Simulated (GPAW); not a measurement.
# Optical response of MgS

Niningerite (MgS), space group Fm3̄m (No. 225), a = 5.203 Å. The response was computed with LDA in GPAW, in the random-phase approximation with local fields, on a mesh of 16 × 16 × 16 k-points, with Lorentzian lines of 0.20 eV full width, widened afterwards by a Gaussian of 0.39 eV to dampen the ripples of the k-mesh.

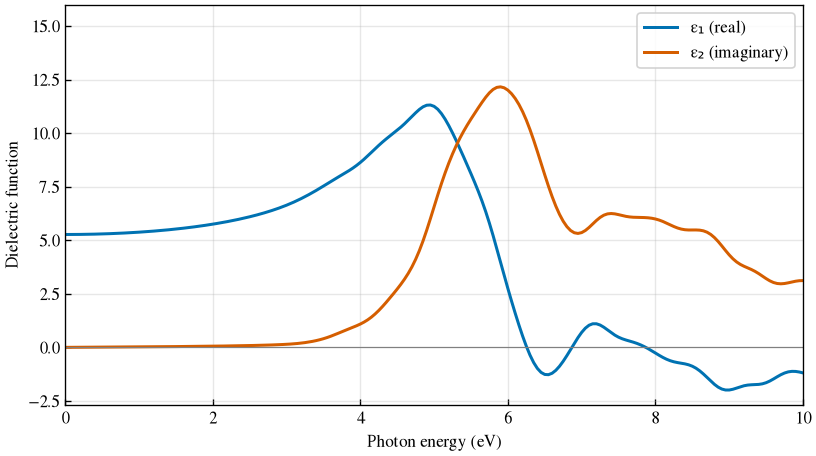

The curve of ε₁ starts from ε∞ = 5.26, which gives a refractive index of 2.29 for light well below the gap. ε₂ is largest at 5.9 eV, where it reaches 12.2, with a further clear peak at 7.4 eV. ε₁ first turns negative at 6.3 eV. The smallest vertical gap on the mesh is 3.49 eV.

Small bumps, above all near the onset, can be left over from the k-mesh. The attraction between electron and hole is left out; it would move strength to lower energies. The smallest gap of all, 2.57 eV on the mesh, is indirect; the weak absorption that sets in there needs phonons and is missing here. LDA as a rule gives too small gaps, so direct absorption probably starts at a higher energy in the real crystal.

Wall times in the study that this comes from, which may hold more runs than are used here (GPAW, LDA, MgS, 2 atoms, cutoff 450 eV), all on 1 thread of Arm Neoverse V2, shared host:

| run | k-mesh | local-field cutoff | wall time |
| --- | --- | --- | --- |
| SCF | 7×7×7 | – | 3.4 s |
| states at fixed density | 16×16×16 | – | 47 s |
| dielectric function | 16×16×16 | 60 eV | 9 s |

Each time is that of one step. Some steps read the files of earlier runs, which need not all be listed here.
